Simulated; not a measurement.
K$_{3}$NaS$_{2}$

```cif
data_structure
_symmetry_space_group_name_H-M 'P 1'
_symmetry_Int_Tables_number 1
_cell_length_a 4.9514
_cell_length_b 4.9514
_cell_length_c 6.8025
_cell_angle_alpha 90.000
_cell_angle_beta 90.000
_cell_angle_gamma 120.000
_cell_volume 144.43
loop_
_atom_site_label
_atom_site_type_symbol
_atom_site_fract_x
_atom_site_fract_y
_atom_site_fract_z
_atom_site_occupancy
K1 K 0.66667 0.33333 0.74879 1
K2 K 0.66667 0.33333 0.25121 1
K3 K 0.33333 0.66667 0.00000 1
Na1 Na 0.00000 0.00000 0.50000 1
S1 S 0.33333 0.66667 0.50000 1
S2 S 0.00000 0.00000 0.00000 1
```

Space group P-6m2; a structure from a database of computed crystals, not necessarily the ambient phase.

Theory: DFT LDA, scalar-relativistic, plane waves, PAW.

The density is the valence pseudo-density of a PAW calculation; it isn't the true density close to the nuclei.

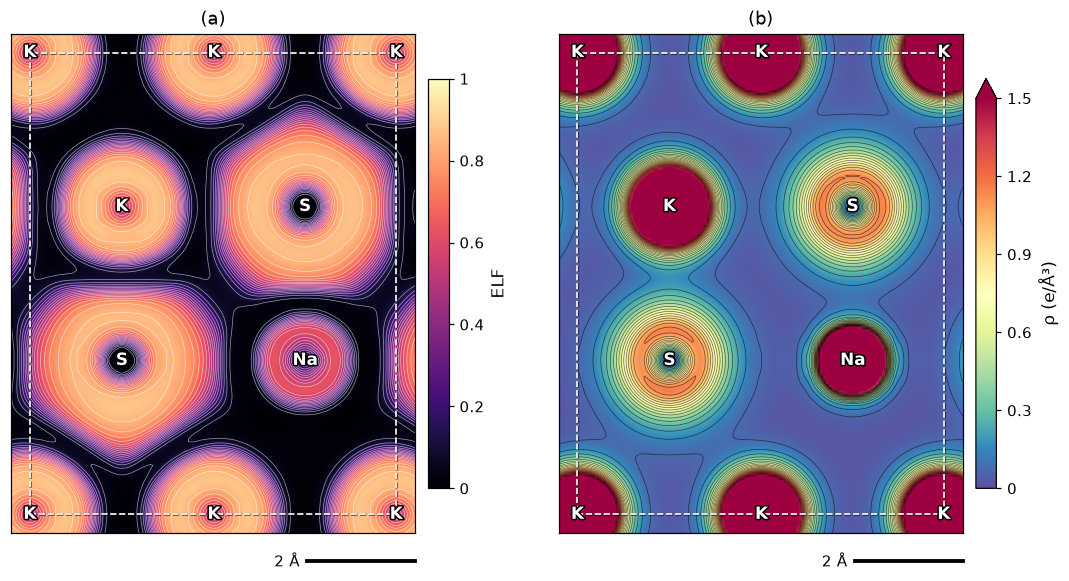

Figure 1. (a) electron localisation function; (b) valence pseudo-density on the (110) plane of the conventional cell.

**What does the map show?**

Atoms in the plane: K, Na and S. K–S (2.86 Å): the density is about 0.19 e/Å³ at the midpoint; the ELF peaks at about 0.85 in the valence shell of S, 0.8 Å from its nucleus, and drops to about 0.10 between the two atoms: a closed-shell, largely ionic contact. Na–S (2.86 Å): ρ is about 0.16 e/Å³ halfway; the ELF peaks at about 0.85 in the valence shell of S, 0.9 Å from its nucleus, and falls to about 0 next to Na; a closed-shell, largely ionic contact. Between the atoms the lowest density in this plane is 0.02 e/Å³. The features right at K and Na lie inside the PAW spheres, where the map follows smoothed inner orbitals and isn't to be read closely.

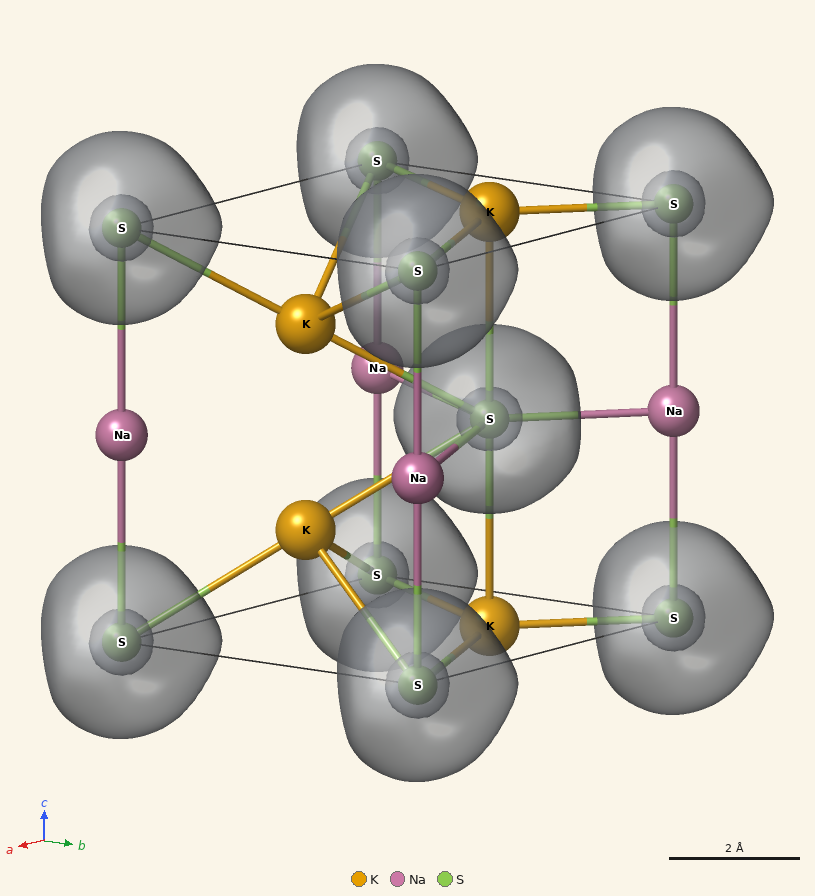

Figure 2. Isosurface of the ELF at 0.65 (grey), seen at an oblique angle. Core shells and regions of very low density are left out. Sticks mark near contacts.

**What do the ELF domains correspond to?**

The ELF exceeds this value in two regions wrapped around S (the valence shell of each), counted in one cell of 6 atoms. Regions shared between cells count once.

**Does the calculation make it a metal, or give it a gap?**

It is gapped, with a Kohn–Sham gap of 2.2 eV on the k-point mesh, an upper bound to the gap of this method.

Run time: the LDA single point behind this (6 atoms in its input) needed 6.1 s (wall time) on one thread of Intel Xeon 6975P-C (Granite Rapids), with a peak memory of 0.44 GiB. Launch command: `dft run input.yaml --threads 1 --pin off --max-ram 2048MiB --backend cpu --events-out ev --progress --plain --runs-dir out`. The host was shared, so the time is rough. The program was a development build.
